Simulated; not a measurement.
## Energy of TiAl along an even scaling of the cell

System: TiAl (P4/mmm, 2 atoms in the cell).
Method: Kohn-Sham DFT of a periodic cell, PBEsol, all-electron LAPW, scalar-relativistic, no spin polarisation.

The 7 runs differ only in the geometry, by an even scaling of the cell at fixed fractional positions. The structure derives from an entry of the Crystallography Open Database.

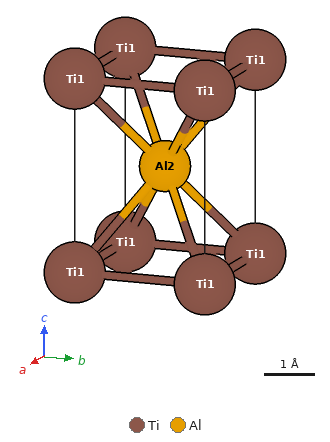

Figure 1. The structure of run 4 (ball-and-stick view of the cell of the calculation, seen slightly off an axis; atoms are numbered from 1 in the order of the input).

### Input of run 4
```yaml
crystal:
  lattice:
    - [2.8373, 0.0, 0.0]
    - [0.0, 2.8373, 0.0]
    - [0.0, 0.0, 4.0591]
  atoms:
    - { symbol: Ti, position: [0.0, 0.0, 0.0] }
    - { symbol: Al, position: [0.5, 0.5, 0.5] }
kpoints:
  mp_grid: { grid: [9, 9, 7] }
scf:
  occupations: { method: fermi_dirac, width: 0.05 }
hamiltonian:
  xc: pbesol
  pseudopotentials: { kind: all_electron, lapw: { basis_error: 0.001 } }
output:
  forces: true
  stress: true
  eigenvalues: true
```

Command:
```bash
dft run input.yaml --threads 1 --pin off --max-ram 3072MiB --backend cpu --events-out ev --progress --plain --runs-dir out
```

Run 6 differs from it as follows:
```diff
-    - [2.8373, 0.0, 0.0]
-    - [0.0, 2.8373, 0.0]
-    - [0.0, 0.0, 4.0591]
+    - [2.8746371765, 0.0, 0.0]
+    - [0.0, 2.8746371765, 0.0]
+    - [0.0, 0.0, 4.112515336]
```

### Results, with one run withheld

| run | volume per atom (Å³) | free energy per atom, from the lowest run given (meV) | pressure (GPa) |
| --- | --- | --- | --- |
| 1 | 15.358 | 4.21 | 3.44 |
| 2 | 15.685 | 0.00 | 0.74 |
| 3 | 16.012 | 1.04 | −1.71 |
| 4 | 16.338 | 6.81 | −3.92 |
| 5 | 16.665 | 16.86 | −5.91 |
| 6 | 16.992 | ? | ? |
| 7 | 17.319 | 48.20 | −9.34 |

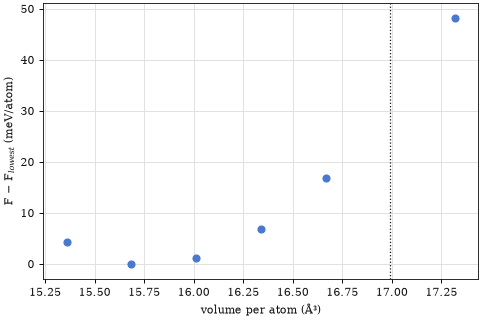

Figure 2. Free energy per atom of the runs given; the dotted line marks run 6.

Fit the runs given and predict run 6.

A cubic polynomial in V^(−2/3) (the Birch–Murnaghan form), fitted to the 6 runs given, misses them by under 0.01 meV per atom. With x = V^(−2/3) − 0.15614 Å⁻², it reads F = 3.9728 − 2976.6 x + 5.2902e+05 x² − 63857 x³ (meV per atom). At run 6 it gives 30.78 meV per atom, and the run itself gives 30.79. The slope of the fit gives a pressure −dF/dV of −7.71 GPa there, and the run prints −7.71 GPa. The fit has its minimum at 15.779 Å³ per atom, where V d²F/dV² gives 121 GPa. Cell shape and fractional positions are held, so this is the stiffness under even scaling; the relaxed bulk modulus wasn't computed.

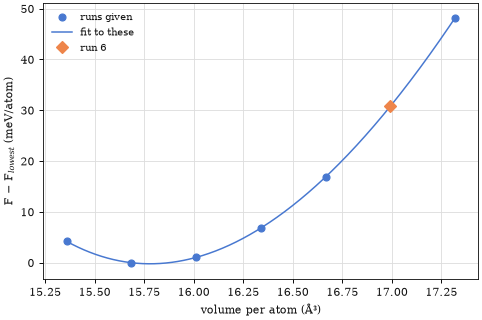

Figure 3. The fit and the withheld run.

### Output, shortened to warnings, some set-up lines, iterations and results (run 6)
```
Basis set: ecut = 223.35265907405636 eV, 255 PW (Γ), exchange–correlation at level 2
Symmetry: 16 space group operations
k-points: 60 of 567
Initial density: superposition of atomic densities (chi_scale 0.1, normalization cell, long waves kept (reshape's long-wave potential 0.00 eV rms))
[...]
SCF iter   1: F=—  HF=-29803.107681 eV  |F-HF|=—  |Δ(HF+E_count)|=         —  Δρ=1.99e-2  dr2=1.73e-1  ethr=7.53e-4  ⟨swp⟩=2.6  Hψ=6789  notcnv=0
SCF iter   2: F=—  HF=-29802.990262 eV  |F-HF|=—  |Δ(HF+E_count)|=   1.17e-1  Δρ=1.47e-2  dr2=2.26e-1  ethr=7.53e-4  ⟨swp⟩=2.5  Hψ=3056  notcnv=0
SCF iter   3: F=—  HF=-29802.970268 eV  |F-HF|=—  |Δ(HF+E_count)|=   2.00e-2  Δρ=1.30e-2  dr2=1.48e-1  ethr=7.53e-4  ⟨swp⟩=3.0  Hψ=3287  notcnv=0
SCF iter   4: F=—  HF=-29802.915237 eV  |F-HF|=—  |Δ(HF+E_count)|=   5.50e-2  Δρ=2.83e-3  dr2=2.65e-3  ethr=1.15e-5  ⟨swp⟩=2.0  Hψ=4917  notcnv=0
SCF iter   5: F=—  HF=-29802.914991 eV  |F-HF|=—  |Δ(HF+E_count)|=         —  Δρ=3.15e-4  dr2=8.74e-5  ethr=1.15e-5  ⟨swp⟩=2.0  Hψ=2756  notcnv=0
SCF iter   6: F=—  HF=-29802.914928 eV  |F-HF|=—  |Δ(HF+E_count)|=   6.37e-5  Δρ=5.61e-5  dr2=1.47e-6  ethr=3.80e-7  ⟨swp⟩=2.8  Hψ=2834  notcnv=0
SCF iter   7: F=-29802.914928 eV  HF=-29802.914928 eV  |F-HF|=1.38e-9  |Δ(HF+E_count)|=   2.89e-7  Δρ=8.15e-6  dr2=2.01e-8  ethr=6.39e-9  ⟨swp⟩=2.7  Hψ=2816  notcnv=0
SCF 1 converged in 7 iterations: F = -29802.914928 eV  dr2 = 2.01e-8
SCF converged after 7 iterations
Free energy (F): -29802.914928 eV
Harris-Foulkes:  -29802.914928 eV  (|F-HF|=1.38e-9)
Internal energy: -29802.897962 eV  (E = F + TS)
E sigma→0 (E₀):  -29802.906445 eV
Entropy (-TS):   -0.016965 eV (-8.483 meV/atom)
Fermi energy:    11.415704 eV
--- Per-component energies (eV) ---
  E_band       = -653.483636
  E_kinetic    = 30030.862283
  E_xc         = -1615.377431
  E_electrostatic = -58218.382815  (all electrons and nuclei)
  E_smearing   = -0.016965  (= −TS)
  E_closure    = 0.000000  (closes the sum)
  E_atoms      = -29790.843840  (free atoms, spherical and without spin; not in F)
  Σ components = -29802.914928   (vs F -29802.914928, Δ=0.00e0)
  Basis errors (estimates in eV, not in F): energy 9.4e-5 per atom: plane waves 5.0e-5 (2.5e-5 summed), levels above the bands 5.2e-39, relativity 5.5e-9, radial functions 4.4e-5, core shells 2.9e-8; eigenvalues (radial functions only) 1.5e-6; not estimated: angular momenta, meshes, grids; target …
--- Forces (eV/Å), atoms counted from 1 ---
  atom   1  Ti     0.00000000     0.00000000     0.00000000
  atom   2  Al    -0.00000000     0.00000000     0.00000000
  max |Σ_I F_I| component: 8.63e-32 eV/Å
--- Stress (GPa, compression-positive) ---
       -8.054264       0.000000       0.000000
        0.000000      -8.054264       0.000000
        0.000000       0.000000      -7.028264
  P = ⅓ Tr σ = -7.7123 GPa (-77.123 kbar)
```

Cost: 7 timed runs behind this (PBEsol single point; inputs of 2 atoms) needed 7 to 7.2 s of wall time each (median 7.1 s), on one thread of Arm Neoverse V2. The hosts were shared with other jobs. The program was a development build.
